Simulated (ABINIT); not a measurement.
# Band structure of NaH

NaH in the cubic space group Fm3̄m; a = 4.773 Å. The bands below were computed with PBE in ABINIT (a plane-wave cutoff of 1034 eV). Dots are the computed points. Zero is the top of the valence band.

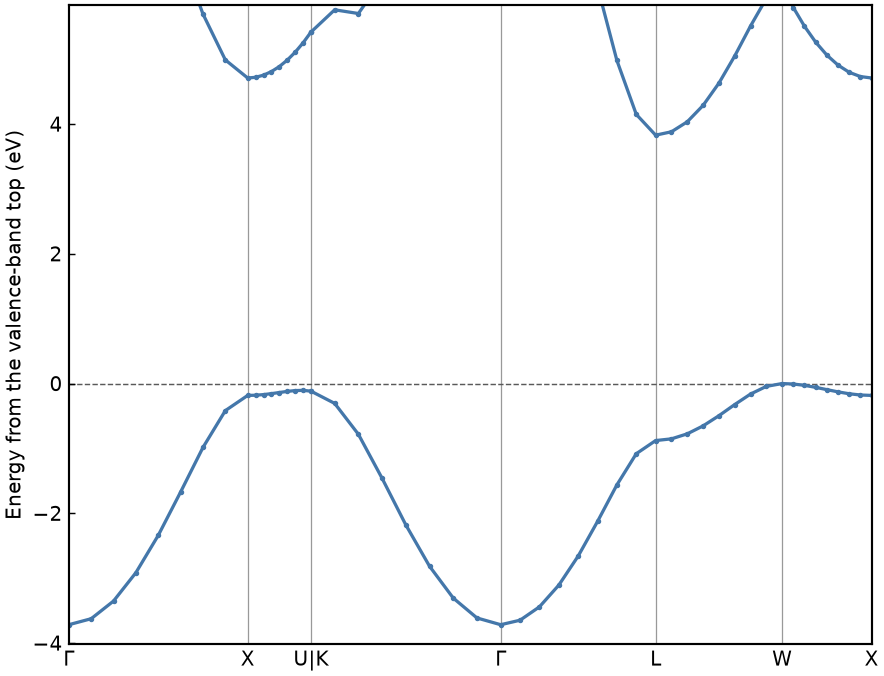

## Questions

1. Where on the path is the highest filled state?
2. Where is the bottom of the conduction band?
3. Is the gap on this path direct, and how large is it?

## Answers

1. At W.
2. At L.
3. Indirect, 3.83 eV; the smallest vertical gap is 4.71 eV.

Gaps from PBE tend to fall short of measured ones, often by a third or more.

Wall times in the study that this comes from, which may hold more runs than are used here (ABINIT, PBE, NaH, 2 atoms, cutoff 38 Ha), all on 1 thread of Arm Neoverse V1, shared host:

| run | k-mesh | wall time |
| --- | --- | --- |
| SCF | 8×8×8 | 13 s |
| bands | – | 11 s |

Each time is that of one step. Some steps read the files of earlier runs, which need not all be listed here.
